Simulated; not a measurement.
## Si$_{16}$ClO$_{31}$: geometry relaxation (part 1 of 3)

System: Si$_{16}$ClO$_{31}$ (defect cell, 48 atoms in the cell).
Method: DFT PBE, scalar-relativistic, plane waves, PAW, spin-polarised.

The structure derives from an entry of the Crystallography Open Database.

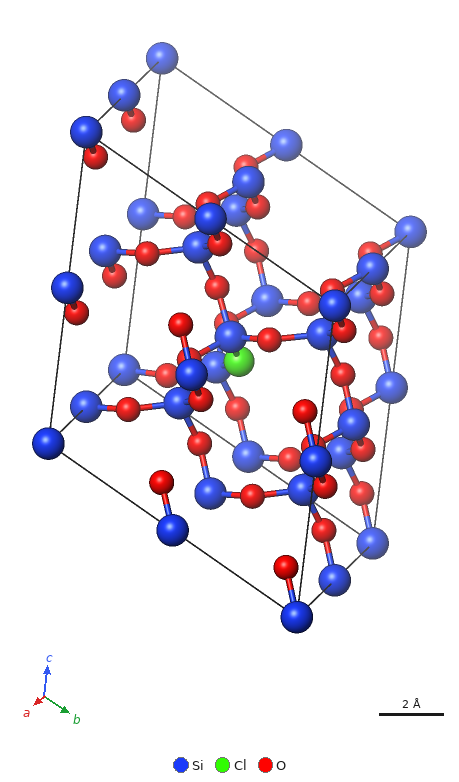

The starting structure (ball-and-stick view of the cell of the calculation, seen slightly off an axis). An atom can appear more than once, as a periodic image.

The input
```yaml
crystal:
  lattice:
    - [9.4962, 0.0, 0.0]
    - [0.0, 9.4962, 0.0]
    - [-4.7481, -4.7481, 7.488]
  atoms:
    - { symbol: Si, position: [0.0, 0.0, 0.0] }
    - { symbol: Si, position: [0.0, 0.0, 0.5] }
    - { symbol: Si, position: [0.5, 0.0, 0.5] }
    - { symbol: Si, position: [0.5, 0.0, 0.0] }
    - { symbol: Si, position: [0.0, 0.5, 0.5] }
    - { symbol: Si, position: [0.0, 0.5, 0.0] }
    - { symbol: Si, position: [0.5, 0.5, 0.0] }
    - { symbol: Si, position: [0.4987252751, 0.5042276572, 0.5050383373], spin: 0.5 }
    - { symbol: Si, position: [0.1245881979, 0.3705945687, 0.244157078], spin: 0.5 }
    - { symbol: Si, position: [0.125, 0.375, 0.75] }
    - { symbol: Si, position: [0.625, 0.375, 0.75] }
    - { symbol: Si, position: [0.625, 0.375, 0.25] }
    - { symbol: Si, position: [0.125, 0.875, 0.75] }
    - { symbol: Si, position: [0.125, 0.875, 0.25] }
    - { symbol: Si, position: [0.625, 0.875, 0.25] }
    - { symbol: Si, position: [0.625, 0.875, 0.75] }
    - { symbol: Cl, position: [0.3105871003, 0.4991980431, 0.3787546928], spin: 0.5 }
    - { symbol: O, position: [0.3125, 0.49919, 0.875] }
    - { symbol: O, position: [0.8125, 0.49919, 0.875] }
    - { symbol: O, position: [0.8125, 0.49919, 0.375] }
    - { symbol: O, position: [0.3125, 0.99919, 0.875] }
    - { symbol: O, position: [0.3125, 0.99919, 0.375] }
    - { symbol: O, position: [0.8125, 0.99919, 0.375] }
    - { symbol: O, position: [0.8125, 0.99919, 0.875] }
    - { symbol: O, position: [0.1203313481, 0.1929281594, 0.1177775907], spin: 0.5 }
    - { symbol: O, position: [0.12419, 0.1875, 0.625] }
    - { symbol: O, position: [0.62419, 0.1875, 0.625] }
    - { symbol: O, position: [0.62419, 0.1875, 0.125] }
    - { symbol: O, position: [0.12419, 0.6875, 0.625] }
    - { symbol: O, position: [0.12419, 0.6875, 0.125] }
    - { symbol: O, position: [0.62419, 0.6875, 0.125] }
    - { symbol: O, position: [0.6230767771, 0.6795023307, 0.6226280954], spin: 0.5 }
    - { symbol: O, position: [0.0577154904, 0.372797011, 0.3702164678], spin: 0.5 }
    - { symbol: O, position: [0.0625, 0.37581, 0.875] }
    - { symbol: O, position: [0.5625, 0.37581, 0.875] }
    - { symbol: O, position: [0.5664552218, 0.3771877488, 0.3764197348], spin: 0.5 }
    - { symbol: O, position: [0.0625, 0.87581, 0.875] }
    - { symbol: O, position: [0.0625, 0.87581, 0.375] }
    - { symbol: O, position: [0.5625, 0.87581, 0.375] }
    - { symbol: O, position: [0.5625, 0.87581, 0.875] }
    - { symbol: O, position: [0.000766622, 0.4379759842, 0.1190921765], spin: 0.5 }
    - { symbol: O, position: [0.00081, 0.4375, 0.625] }
    - { symbol: O, position: [0.4931840306, 0.4299487043, 0.6206253409], spin: 0.5 }
    - { symbol: O, position: [0.50081, 0.4375, 0.125] }
    - { symbol: O, position: [0.00081, 0.9375, 0.625] }
    - { symbol: O, position: [0.00081, 0.9375, 0.125] }
    - { symbol: O, position: [0.50081, 0.9375, 0.125] }
    - { symbol: O, position: [0.50081, 0.9375, 0.625] }
magnetization:
  spin_polarized: true
basis:
  ecutwfc: 420
  fft_grid_basis: typed
kpoints:
  mp_grid: { grid: [2, 2, 2] }
hamiltonian:
  xc: pbe
  pseudopotentials: { kind: paw }
scf:
  occupations: { method: gaussian, width: 0.05 }
output:
  forces: true
  stress: false
  eigenvalues: false
  bader: false
  write_density: false
  volumetric_format: npy
  populations: true
relax:
  adjacent_minimum: "off"
  max_steps: 30
  f_tol: 0.05
```

Hardware: 4 threads of Arm Neoverse V2, 24 GiB of memory available, shared host.

Launch command:
```bash
dft run input.yaml --threads 4 --pin off --max-ram 10240MiB --backend cpu --events-out ev --progress --plain --runs-dir out
```

What the program printed
```
settings of this run that can trade accuracy for cost: output.eigenvalues: false. Do not mix this run's numbers with those of runs without the same settings; the input reference describes each key
Engine: dft, aarch64-unknown-linux-gnu
Pseudopotentials: kind: paw
Pseudopotential: Si, paw, valence charge 4, recommended cutoff 420 eV (normal), Si.paw
Pseudopotential: Cl, paw, valence charge 7, recommended cutoff 420 eV (normal), Cl.paw
Pseudopotential: O, paw, valence charge 6, recommended cutoff 420 eV (normal), O.paw
Functional definition: PBE
  parameter kappa = 0.804
  parameter beta = 0.06672455060314922
  exchange = pbe_x(kappa = kappa, mu = beta*pi^2/3)
  correlation = pbe_c(beta = beta)
Crystal: 48 atoms, lattice volume = 675.251 Å³
Basis set: ecut = 420 eV, 13185 PW (Γ), exchange–correlation on 128×128×144 points (8 copies of the dense FFT grid, shifted against one another)
Bands: 179, of which v1, the nominal top of the filled ones, is band 129 counted from 1 (128 counted from 0)
Symmetry: 1 space group operations
Space group: P1 (ITA 1), of the structure as read, at distance tolerance 8.8e-5 Å
Magnetic group: BNS 1.1 (UNI 1), of the structure as read, at distance tolerance 8.8e-5 Å
k-points: 8
Non-local potential: Si, projectors of the file, l = 0: 2, l = 1: 2, l = 2: 2
Non-local potential: Cl, projectors of the file, l = 0: 2, l = 1: 2, l = 2: 2
Non-local potential: O, projectors of the file, l = 0: 2, l = 1: 2, l = 2: 1
PAW form: soft (Blöchl's): semilocal exchange-correlation on the pseudo side does not see the compensation charge
PAW one-centre angular grid: Si, 110 points (default); XC on 64 Gauss nodes
PAW one-centre angular grid: Cl, 110 points (default); XC on 64 Gauss nodes
PAW one-centre angular grid: O, 110 points (default); XC on 64 Gauss nodes
Initial density: superposition of atomic densities (chi_scale 0.1, normalization cell, long waves kept (reshape's long-wave potential 0.22 eV rms))
Starting moments: Σ|m| = 4.5 μB on 9 of 48 sites
Initial wavefunctions: pseudopotential atomic-orbital guess
Functional: x = pbe(κ = 0.804, μ = 0.2195149727645171), c = pbe(β = 0.06672455060314922)
SCF iter   1: F=—  HF=-28908.981686 eV  |F-HF|=—  |Δ(HF+E_count)|=         —  Δρ=6.66e-2 (↑5.71e-2 ↓6.66e-2)  dr2=9.09e1  dr2_m=1.22e0  M=1.000 μB ∫|m|=1.256 μB  β_m=0.30  ethr=3.10e-3  ⟨swp⟩=8.4  Hψ=15154  notcnv=0  defer=31
preconditioner: auto → Resta (q_TF=auto, 2.323 Å⁻¹)  ε∞=3.0  [insulator: Δε(μ)=0.264 eV  Ē_g=14.094 eV  σ=0.050 eV  W_gap=1.00  n_scr=144 (ndim 8)  ℏωp=19.9 eV  f_vac=0.098  D(μ)=0.00/eV (n_scr^D=0)  ε∞_Penn≈3.0]
spin=Collinear: Resta preconditioning applied to the charge; magnetization (m = ρ↑ − ρ↓) channel mixes plain (no charge-response kernel on spin).
SCF iter   2: F=—  HF=-28887.343953 eV  |F-HF|=—  |Δ(HF+E_count)|=    2.16e1  Δρ=3.25e-2 (↑2.74e-2 ↓3.25e-2)  dr2=2.06e1  dr2_m=6.28e-1  M=1.000 μB ∫|m|=1.189 μB  β_m=0.30  ethr=3.10e-3  ⟨swp⟩=3.0  Hψ=5525  notcnv=0  defer=706
SCF iter   3: F=—  HF=-28882.897004 eV  |F-HF|=—  |Δ(HF+E_count)|=    4.45e0  Δρ=1.72e-2 (↑1.72e-2 ↓1.62e-2)  dr2=2.69e0  dr2_m=3.47e-1  M=0.750 μB ∫|m|=0.946 μB  β_m=0.30  ethr=3.10e-3  ⟨swp⟩=3.0  Hψ=4843  notcnv=0  defer=710
SCF iter   4: F=—  HF=-28882.839895 eV  |F-HF|=—  |Δ(HF+E_count)|=   5.71e-2  Δρ=6.31e-3 (↑6.00e-3 ↓6.31e-3)  dr2=1.98e-1  dr2_m=1.83e-1  M=0.750 μB ∫|m|=0.896 μB  β_m=0.30  ethr=1.05e-3  ⟨swp⟩=2.0  Hψ=3596  notcnv=0  defer=710
SCF iter   5: F=—  HF=-28882.933476 eV  |F-HF|=—  |Δ(HF+E_count)|=   9.36e-2  Δρ=4.20e-3 (↑4.18e-3 ↓4.20e-3)  dr2=3.38e-2  dr2_m=9.78e-2  M=0.750 μB ∫|m|=0.871 μB  β_m=0.30  ethr=7.70e-5  ⟨swp⟩=2.0  Hψ=4052  notcnv=0  defer=710
SCF iter   6: F=—  HF=-28882.987020 eV  |F-HF|=—  |Δ(HF+E_count)|=   5.35e-2  Δρ=3.03e-3 (↑3.03e-3 ↓2.86e-3)  dr2=6.88e-3  dr2_m=5.25e-2  M=0.758 μB ∫|m|=0.884 μB  β_m=0.30  ethr=1.31e-5  ⟨swp⟩=2.0  Hψ=4708  notcnv=0  defer=710
SCF iter   7: F=—  HF=-28883.003943 eV  |F-HF|=—  |Δ(HF+E_count)|=   1.69e-2  Δρ=2.23e-3 (↑2.11e-3 ↓2.23e-3)  dr2=1.57e-3  dr2_m=2.88e-2  M=0.755 μB ∫|m|=0.868 μB  β_m=0.30  ethr=2.68e-6  ⟨swp⟩=2.0  Hψ=4801  notcnv=0  defer=710
Mixer restart at iter 7: flushing history
spin-set hold released at iteration 7 (site moments contracting): the magnetisation degrees of freedom join the quasi-Newton model from the next iteration; the mixer history was flushed
SCF iter   8: F=—  HF=-28883.010995 eV  |F-HF|=—  |Δ(HF+E_count)|=   7.05e-3  Δρ=1.63e-3 (↑1.59e-3 ↓1.63e-3)  dr2=7.95e-4  dr2_m=1.59e-2  M=0.754 μB ∫|m|=0.859 μB  β_m=0.65  ethr=6.10e-7  ⟨swp⟩=2.0  Hψ=4086  notcnv=0  defer=710
SCF iter   9: F=—  HF=-28883.020004 eV  |F-HF|=—  |Δ(HF+E_count)|=   9.01e-3  Δρ=1.15e-4 (↑9.22e-5 ↓1.15e-4)  dr2=1.09e-4  dr2_m=4.63e-5  M=0.754 μB ∫|m|=0.845 μB  β_m=0.66  ethr=3.09e-7  ⟨swp⟩=3.1  Hψ=5997  notcnv=0  defer=710
SCF iter  10: F=—  HF=-28883.020064 eV  |F-HF|=—  |Δ(HF+E_count)|=   6.01e-5  Δρ=5.52e-5 (↑5.52e-5 ↓3.39e-5)  dr2=2.14e-5  dr2_m=9.14e-6  M=0.754 μB ∫|m|=0.844 μB  β_m=0.80  ethr=2.43e-8  ⟨swp⟩=2.0  Hψ=8663  notcnv=0
SCF iter  11: F=—  HF=-28883.020092 eV  |F-HF|=—  |Δ(HF+E_count)|=   2.75e-5  Δρ=1.67e-5 (↑1.46e-5 ↓1.67e-5)  dr2=5.57e-6  dr2_m=3.25e-7  M=0.754 μB ∫|m|=0.843 μB  β_m=0.74  ethr=8.34e-9  ⟨swp⟩=4.0  Hψ=8281  notcnv=0
SCF iter  12: F=-28883.020093 eV  HF=-28883.020093 eV  |F-HF|=1.78e-7  |Δ(HF+E_count)|=   8.40e-7  Δρ=5.19e-6 (↑5.19e-6 ↓4.22e-6)  dr2=5.82e-7  dr2_m=2.36e-8  M=0.754 μB ∫|m|=0.844 μB  ethr=2.17e-9  ⟨swp⟩=3.0  Hψ=6539  notcnv=0
SCF 1 converged in 12 iterations: F = -28883.020093 eV  dr2 = 5.82e-7
  greatest PAW one-centre occupation: 0.950 electrons in one spin orbital (limit 2), on the Cl atom at site 16 (counted from 0), in its partial waves of l = 0
relax step   1: F+E_penalty+E_count = -28883.02009286 eV  Δ(F+E_penalty+E_count) = +0.000e0 eV  max|allowed force component| = 1.675e1 eV/Å  Δτ_max = 0.0000 Å  (12 SCF iters, dr2 threshold 6.25e-5 eV, accepted)
Initial density: handed on by an earlier stage of this run
Starting moments: Σ|m| = 4.5 μB on 9 of 48 sites; this step starts from the density that it was given
Initial wavefunctions: those handed on with the density
iter 1 solved again at ethr=8.93e-4 eV; its pass at ethr=3.10e-3 eV (dr2=2.30e0 eV) is discarded
SCF iter   1: F=—  HF=-28890.065761 eV  |F-HF|=—  |Δ(HF+E_count)|=         —  Δρ=9.15e-3 (↑9.15e-3 ↓8.53e-3)  dr2=2.21e0  dr2_m=1.29e-1  M=0.274 μB ∫|m|=0.392 μB  β_m=0.30  ethr=8.93e-4  ⟨swp⟩=1.9  Hψ=13869  notcnv=0  defer=657
preconditioner: auto → none  [metal: Δε(μ)=0.006 eV  Ē_g=12.958 eV  σ=0.050 eV  W_gap=0.06  n_scr=144 (ndim 8)  ℏωp=19.9 eV  f_vac=0.191  D(μ)=9.84/eV (n_scr^D=58)]
SCF iter   2: F=—  HF=-28889.757696 eV  |F-HF|=—  |Δ(HF+E_count)|=   3.08e-1  Δρ=8.13e-3 (↑8.13e-3 ↓4.89e-3)  dr2=5.77e-1  dr2_m=1.13e-1  M=0.750 μB ∫|m|=0.794 μB  β_m=0.30  ethr=8.60e-4  ⟨swp⟩=4.2  Hψ=4111  notcnv=0  defer=657
preconditioner: auto → Resta (q_TF=auto, 2.323 Å⁻¹)  ε∞=2.9  [insulator: Δε(μ)=0.062 eV  Ē_g=16.411 eV  σ=0.050 eV  W_gap=0.57  n_scr=144 (ndim 8)  ℏωp=22.8 eV  f_vac=0.189  D(μ)=5.84/eV (n_scr^D=14)  ε∞_Penn≈2.9]
spin=Collinear: Resta preconditioning applied to the charge; magnetization (m = ρ↑ − ρ↓) channel mixes plain (no charge-response kernel on spin).
SCF iter   3: F=—  HF=-28889.759758 eV  |F-HF|=—  |Δ(HF+E_count)|=   2.06e-3  Δρ=5.99e-3 (↑5.99e-3 ↓3.65e-3)  dr2=2.65e-1  dr2_m=6.41e-2  M=0.750 μB ∫|m|=0.786 μB  β_m=0.64  ethr=2.24e-4  ⟨swp⟩=3.0  Hψ=3561  notcnv=0  defer=678
SCF iter   4: F=—  HF=-28889.818269 eV  |F-HF|=—  |Δ(HF+E_count)|=   5.85e-2  Δρ=8.19e-4 (↑8.19e-4 ↓6.78e-4)  dr2=2.09e-2  dr2_m=8.13e-4  M=0.749 μB ∫|m|=0.781 μB  β_m=0.65  ethr=1.03e-4  ⟨swp⟩=3.2  Hψ=4350  notcnv=0  defer=678
SCF iter   5: F=—  HF=-28889.816005 eV  |F-HF|=—  |Δ(HF+E_count)|=   2.26e-3  Δρ=3.70e-4 (↑3.70e-4 ↓2.49e-4)  dr2=2.62e-3  dr2_m=1.12e-4  M=0.750 μB ∫|m|=0.785 μB  β_m=0.66  ethr=8.15e-6  ⟨swp⟩=2.3  Hψ=4938  notcnv=0  defer=659
SCF iter   6: F=—  HF=-28889.815916 eV  |F-HF|=—  |Δ(HF+E_count)|=   8.97e-5  Δρ=9.87e-5 (↑9.87e-5 ↓7.69e-5)  dr2=3.04e-4  dr2_m=1.42e-5  M=0.750 μB ∫|m|=0.785 μB  β_m=0.76  ethr=1.02e-6  ⟨swp⟩=2.2  Hψ=3812  notcnv=0  defer=659
iter 7 did not close the SCF: its close was put off for a magnetic moment that had not settled (scf_convergence_deferred on its scf_iter line)
SCF iter   7: F=-28889.815987 eV  HF=-28889.816003 eV  |F-HF|=1.59e-5  |Δ(HF+E_count)|=   8.68e-5  Δρ=4.60e-5 (↑4.60e-5 ↓3.79e-5)  dr2=5.55e-5  dr2_m=1.02e-6  M=0.750 μB ∫|m|=0.784 μB  β_m=0.75  ethr=3.89e-8  ⟨swp⟩=2.6  Hψ=8816  notcnv=0
iter 8 did not close the SCF: its close was put off for a magnetic moment that had not settled (scf_convergence_deferred on its scf_iter line)
SCF iter   8: F=-28889.816009 eV  HF=-28889.816010 eV  |F-HF|=1.32e-6  |Δ(HF+E_count)|=   7.70e-6  Δρ=2.03e-5 (↑2.03e-5 ↓1.47e-5)  dr2=6.35e-6  dr2_m=3.85e-7  M=0.750 μB ∫|m|=0.784 μB  β_m=0.72  ethr=2.16e-8  ⟨swp⟩=2.2  Hψ=8958  notcnv=0
SCF iter   9: F=-28889.816012 eV  HF=-28889.816011 eV  |F-HF|=4.93e-7  |Δ(HF+E_count)|=   8.41e-7  Δρ=7.77e-6 (↑7.77e-6 ↓4.87e-6)  dr2=7.95e-7  dr2_m=1.04e-7  M=0.750 μB ∫|m|=0.784 μB  ethr=2.47e-9  ⟨swp⟩=1.0  Hψ=7044  notcnv=0
SCF 2 converged in 9 iterations: F = -28889.816012 eV  dr2 = 7.95e-7
  greatest PAW one-centre occupation: 0.931 electrons in one spin orbital (limit 2), on the Cl atom at site 16 (counted from 0), in its partial waves of l = 0
relax step   2: F+E_penalty+E_count = -28889.81601169 eV  Δ(F+E_penalty+E_count) = -6.796e0 eV  max|allowed force component| = 6.410e0 eV/Å  Δτ_max = 0.1961 Å  (9 SCF iters, dr2 threshold 1.00e-4 eV, accepted)
[... from here on the SCF iterations and repeated set-up lines of each step are left out, up to the last step ...]
SCF 3 converged in 7 iterations: F = -28892.158108 eV  dr2 = 5.47e-6
relax step   3: F+E_penalty+E_count = -28892.15810764 eV  Δ(F+E_penalty+E_count) = -2.342e0 eV  max|allowed force component| = 2.125e0 eV/Å  Δτ_max = 0.2000 Å  (7 SCF iters, dr2 threshold 1.00e-4 eV, accepted)
SCF 4 converged in 6 iterations: F = -28892.619622 eV  dr2 = 1.82e-5
relax step   4: F+E_penalty+E_count = -28892.61962171 eV  Δ(F+E_penalty+E_count) = -4.615e-1 eV  max|allowed force component| = 5.044e-1 eV/Å  Δτ_max = 0.1947 Å  (6 SCF iters, dr2 threshold 1.00e-4 eV, accepted)
SCF 5 converged in 8 iterations: F = -28892.774368 eV  dr2 = 6.92e-7
relax step   5: F+E_penalty+E_count = -28892.77436792 eV  Δ(F+E_penalty+E_count) = -1.547e-1 eV  max|allowed force component| = 4.879e-1 eV/Å  Δτ_max = 0.2000 Å  (8 SCF iters, dr2 threshold 1.59e-5 eV, accepted)
SCF 6 converged in 8 iterations: F = -28892.782126 eV  dr2 = 7.17e-7
relax step   6: F+E_penalty+E_count = -28892.78212560 eV  Δ(F+E_penalty+E_count) = -7.758e-3 eV  max|allowed force component| = 5.185e-1 eV/Å  Δτ_max = 0.2000 Å  (8 SCF iters, dr2 threshold 1.49e-5 eV, accepted)
SCF 7 converged in 6 iterations: F = -28892.868004 eV  dr2 = 2.09e-5
relax step   7: F+E_penalty+E_count = -28892.86800383 eV  Δ(F+E_penalty+E_count) = -8.588e-2 eV  max|allowed force component| = 1.675e-1 eV/Å  Δτ_max = 0.1405 Å  (6 SCF iters, dr2 threshold 1.00e-4 eV, accepted)
SCF 8 converged in 8 iterations: F = -28892.922789 eV  dr2 = 2.04e-7
relax step   8: F+E_penalty+E_count = -28892.92278882 eV  Δ(F+E_penalty+E_count) = -5.478e-2 eV  max|allowed force component| = 4.630e-1 eV/Å  Δτ_max = 0.1359 Å  (8 SCF iters, dr2 threshold 2.93e-6 eV, accepted)
SCF 9 converged in 6 iterations: F = -28892.985995 eV  dr2 = 1.67e-6
relax step   9: F+E_penalty+E_count = -28892.98599483 eV  Δ(F+E_penalty+E_count) = -6.321e-2 eV  max|allowed force component| = 6.917e-1 eV/Å  Δτ_max = 0.0591 Å  (6 SCF iters, dr2 threshold 2.24e-5 eV, accepted)
SCF 10 converged in 7 iterations: F = -28893.106546 eV  dr2 = 2.40e-6
relax step  10: F+E_penalty+E_count = -28893.10654638 eV  Δ(F+E_penalty+E_count) = -1.206e-1 eV  max|allowed force component| = 6.091e-1 eV/Å  Δτ_max = 0.1950 Å  (7 SCF iters, dr2 threshold 1.00e-4 eV, accepted)
SCF 11 converged in 6 iterations: F = -28893.143297 eV  dr2 = 1.91e-6
relax step  11: F+E_penalty+E_count = -28893.14329664 eV  Δ(F+E_penalty+E_count) = -3.675e-2 eV  max|allowed force component| = 6.499e-1 eV/Å  Δτ_max = 0.1090 Å  (6 SCF iters, dr2 threshold 1.00e-4 eV, accepted)
SCF 12 converged in 6 iterations: F = -28893.217436 eV  dr2 = 2.22e-5
relax step  12: F+E_penalty+E_count = -28893.21743596 eV  Δ(F+E_penalty+E_count) = -7.414e-2 eV  max|allowed force component| = 5.132e-1 eV/Å  Δτ_max = 0.2000 Å  (6 SCF iters, dr2 threshold 1.00e-4 eV, accepted)
SCF 13 converged in 7 iterations: F = -28893.169369 eV  dr2 = 3.25e-6
relax step  13: F+E_penalty+E_count = -28893.16936925 eV  Δ(F+E_penalty+E_count) = +4.807e-2 eV  max|allowed force component| = 7.028e-1 eV/Å  Δτ_max = 0.2000 Å  (7 SCF iters, dr2 threshold 1.00e-4 eV, rejected (line search))
SCF 14 converged in 10 iterations: F = -28893.275523 eV  dr2 = 8.12e-9
relax step  14: F+E_penalty+E_count = -28893.27552260 eV  Δ(F+E_penalty+E_count) = -5.809e-2 eV  max|allowed force component| = 2.849e-1 eV/Å  Δτ_max = 0.0962 Å  (10 SCF iters, accepted)
SCF 15 converged in 6 iterations: F = -28893.311950 eV  dr2 = 7.34e-6
```

Time and hardware: the run behind this (48 atoms in its input) needed 12 min (wall time) on 4 threads of Arm Neoverse V2. The machine was shared, so the time is rough. The program was a development build.
